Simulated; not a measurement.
# X-ray emission from the valence band of BaZrO₃

BaZrO₃ (space group Pm3̄m, No. 221); a = 4.191 Å. A PBE calculation by the program (a plane-wave cutoff of 420 eV and 6 × 6 × 6 k-points); the density of states was taken on 10 × 10 × 10 k-points. Each emission line was made from the density of states around the emitting atom, broadened by 0.8 eV (Gaussian, full width), by the core hole's lifetime and by 0.03 eV more for each eV of depth, for the lifetime of the hole that is left in the band, without transition matrix elements; energies count from the valence-band top, not from the core level.

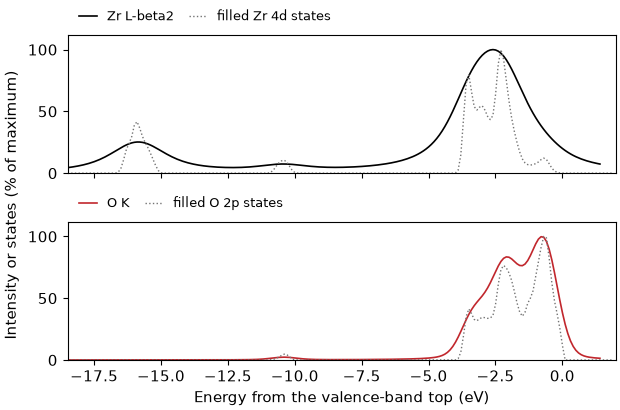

Maxima of at least 15 % of a line's height: Zr L-beta2 at −15.9 eV (25 %) and −2.6 eV (100 %); O K at −2.1 eV (84 %) and −0.8 eV (100 %). Each line shows only some of the states around its own atom: Zr L-beta2 the d states of Zr; O K the p states of O.

The run (SCF, bands and DOS, PBE, BaZrO3, 5 atoms, k-mesh 6×6×6, cutoff 420 eV, dense mesh 10×10×10) took 8.2 s on 2 threads of Arm Neoverse V2, shared host.
